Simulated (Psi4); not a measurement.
# TPSS/def2-TZVPPD run of HNO (nitroxyl)

What is the energy change on altering one bond length of HNO (nitroxyl) at TPSS/def2-TZVPPD? 

The calculation is run with Psi4 1.11.

1 further run of the same task is left out (set aside as unsound or not needed).

**The experiment to reproduce.**

NIST CCCBDB quotes, for the gas: dipole moment 1.67 D.

The results are compared with them further down.

### Step 1. Starting point

The species is HNO (3 atoms), meant as a singlet with charge 0. SMILES: `N=O`. Geometry: relaxed at PBE0-D4/def2-TZVP.

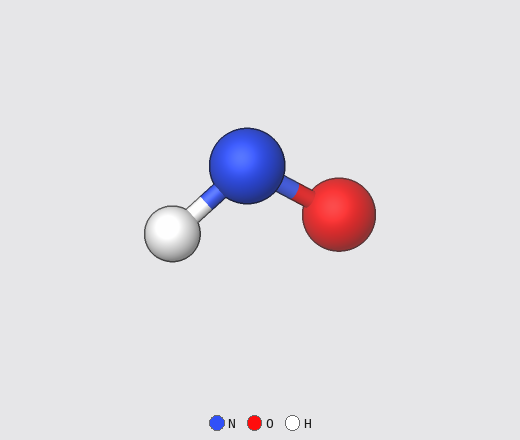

The structure, seen from a chosen angle (nitrogen blue, oxygen red, hydrogen white).

### Step 2. Energy and gradient at TPSS/def2-TZVPPD

Contents of input.inp:

```
memory 2.2 GB

molecule system {
  N     -0.283700     0.312790    -0.117160
  O      0.755300     0.397200     0.456500
  H     -0.471600    -0.709980    -0.339350
  symmetry c1
  no_reorient
  no_com
}

set globals {
  basis                def2-TZVPPD
  reference            rks
  puream               true
  e_convergence        1e-09
  d_convergence        1e-08
  scf_type             pk
  dft_radial_points    99
  dft_spherical_points 590
}

energy_value, wavefunction = gradient("tpss", return_wfn=True)
oeprop(wavefunction, "LOWDIN_CHARGES", "DIPOLE", "WIBERG_LOWDIN_INDICES", title="TPSS")
print_variables()
```

Run with:

```sh
$ psi4 input.inp input.out -n 1
```

input.out:

```text
[...]
  Running in c1 symmetry.
[...]
  Nuclear repulsion =   30.697191710216305
[...]
  Multiplicity = 1
[...]
  Nalpha       = 8
  Nbeta        = 8
[...]
    Number of basis functions: 94
[...]
   @RKS iter   1:  -130.46795750967226   -2.05189e-01   4.79865e-03 ADIIS/DIIS
[...]
   @RKS iter  11:  -130.55013809384675   -3.69482e-13   7.70429e-10 DIIS
[...]
    Orbital Energies [Eh]
    ---------------------
    Doubly Occupied:
       1A    -18.970383     2A    -14.228100     3A     -1.120059
       4A     -0.676428     5A     -0.492412     6A     -0.438533
       7A     -0.411719     8A     -0.205303
[...]
  @RKS Final Energy:  -130.55013809384675
   => Energetics <=
    Nuclear Repulsion Energy =             30.6971917102163054
    One-Electron Energy =                -238.5936898269332573
    Two-Electron Energy =                  93.1374363779336818
    DFT Exchange-Correlation Energy =     -15.7910763550634865
    Empirical Dispersion Energy =           0.0000000000000000
    VV10 Nonlocal Energy =                  0.0000000000000000
    Total Energy =                       -130.5501380938467548
[...]
  -Total Gradient:
     Atom            X                  Y                   Z
    ------   -----------------  -----------------  -----------------
       1        0.023454273512    -0.003886400506     0.012268829621
       2       -0.025648404316    -0.002998747008    -0.014268751409
       3        0.002194057875     0.006884496443     0.001999805675
[...]
 Multipole Moments:
 ------------------------------------------------------------------------------------
     Multipole            Electronic (a.u.)      Nuclear  (a.u.)        Total (a.u.)
 ------------------------------------------------------------------------------------
 L = 1.  Multiply by 2.5417464519 to convert [e a0] to [Debye]
 Dipole X            :         -6.9865229            6.7744792           -0.2120437
 Dipole Y            :         -9.3298923            8.8007380           -0.5291542
 Dipole Z            :         -4.8874579            4.7101991           -0.1772588
 Magnitude           :                                                    0.5969819
[...]
```

It took 53 s on 1 thread of Intel Xeon at 2.50GHz (Skylake/Cascade Lake), shared host; peak memory 0.92 GiB.

### Step 3. The distorted shape, same level

Contents of run.py:

```python
import numpy as np
from ase.calculators.psi4 import Psi4
from ase import Atoms

a = Atoms(['N', 'O', 'H'], positions=[
    [-0.227324, 0.619652, -0.050496],
    [0.811676, 0.704062, 0.523164],
    [-0.471600, -0.709980, -0.339350],
])
calc = Psi4(atoms=a, method='tpss', basis='def2-TZVPPD', memory='2200MB', num_threads=1, charge=0, multiplicity=1, label='hno', reference='rks')
calc.psi4.set_options({'puream': True, 'e_convergence': 1e-09, 'd_convergence': 1e-08, 'scf_type': 'pk', 'dft_radial_points': 99, 'dft_spherical_points': 590})
a.calc = calc

forces = a.get_forces()
print(f'energy: {a.get_potential_energy():.6f} eV')
print('forces / eV A^-1')
print(np.round(forces, 5))
```

Run with:

```sh
$ python run.py
```

hno.dat:

```text
[...]
  Running in c1 symmetry.
[...]
  Nuclear repulsion =   29.605711767497869
[...]
  Multiplicity = 1
[...]
  Nalpha       = 8
  Nbeta        = 8
[...]
    Number of basis functions: 94
[...]
   @RKS iter   1:  -130.44759426751105   -2.75067e-01   4.71402e-03 ADIIS/DIIS
[...]
   @RKS iter  11:  -130.52940922116179   -9.37916e-13   2.86444e-09 DIIS
[...]
    Orbital Energies [Eh]
    ---------------------
    Doubly Occupied:
       1A    -18.994973     2A    -14.261646     3A     -1.133474
       4A     -0.642299     5A     -0.478591     6A     -0.451719
       7A     -0.427705     8A     -0.218689
[...]
  @RKS Final Energy:  -130.52940922116179
   => Energetics <=
    Nuclear Repulsion Energy =             29.6057117674978691
    One-Electron Energy =                -236.3072769621017244
    Two-Electron Energy =                  91.8585080145793569
    DFT Exchange-Correlation Energy =     -15.6863520411372779
    Empirical Dispersion Energy =           0.0000000000000000
    VV10 Nonlocal Energy =                  0.0000000000000000
    Total Energy =                       -130.5294092211617851
[...]
 Multipole Moments:
 ------------------------------------------------------------------------------------
     Multipole            Electronic (a.u.)      Nuclear  (a.u.)        Total (a.u.)
 ------------------------------------------------------------------------------------
 L = 1.  Multiply by 2.5417464519 to convert [e a0] to [Debye]
 Dipole X            :          0.6664490           -0.7200405           -0.0535914
 Dipole Y            :          1.0469808           -1.2463897           -0.1994088
 Dipole Z            :          0.4846856           -0.5372062           -0.0525205
 Magnitude           :                                                    0.2130595
[...]
  -Total Gradient:
     Atom            X                  Y                   Z
    ------   -----------------  -----------------  -----------------
       1       -0.010894865296     0.050575366721     0.000034505531
       2        0.017527085368    -0.001602679771     0.009321360380
       3       -0.006632460345    -0.048972495684    -0.009355973791
[...]
```

Standard output:

```text
energy: -3551.886142 eV
forces / eV A^-1
[[ 5.60240e-01 -2.60069e+00 -1.77000e-03]
 [-9.01280e-01  8.24100e-02 -4.79320e-01]
 [ 3.41050e-01  2.51827e+00  4.81100e-01]]
```

Run time: 54 s. Hardware: 1 thread of Intel Xeon at 2.50GHz (Skylake/Cascade Lake), shared host; peak memory 0.92 GiB.

### Step 4. Results

At TPSS/def2-TZVPPD:

| quantity | value |
| --- | --- |
| first shape: total energy | -130.55014 Eh |
| first shape: dipole moment | 1.52 D |
| first shape: HOMO energy | -5.59 eV |
| first shape: LUMO energy | -4.06 eV |
| first shape: HOMO–LUMO gap | 1.53 eV |
| first shape: largest force on an atom | 1.517 eV/Å |
| distorted shape: total energy | -130.52941 Eh |
| distorted shape: dipole moment | 0.54 D |
| distorted shape: HOMO energy | -5.95 eV |
| distorted shape: LUMO energy | -4.32 eV |
| distorted shape: HOMO–LUMO gap | 1.63 eV |
| distorted shape: largest force on an atom | 2.660 eV/Å |
| energy change with the N1–H3 bond stretched from 1.063 to 1.382 Å | 0.564 eV |

**Reading.** With the N1–H3 bond stretched from 1.063 to 1.382 Å the energy rises by 0.56 eV (54.4 kJ/mol). The first shape isn't relaxed at this level, so the change isn't measured from a minimum. The largest force (first shape) is 1.52 eV/Å: the shape isn't a stationary point for this species at this level. The measured dipole moment is 1.67 D (NIST CCCBDB); the computed value is 0.15 D (9 %) too low.
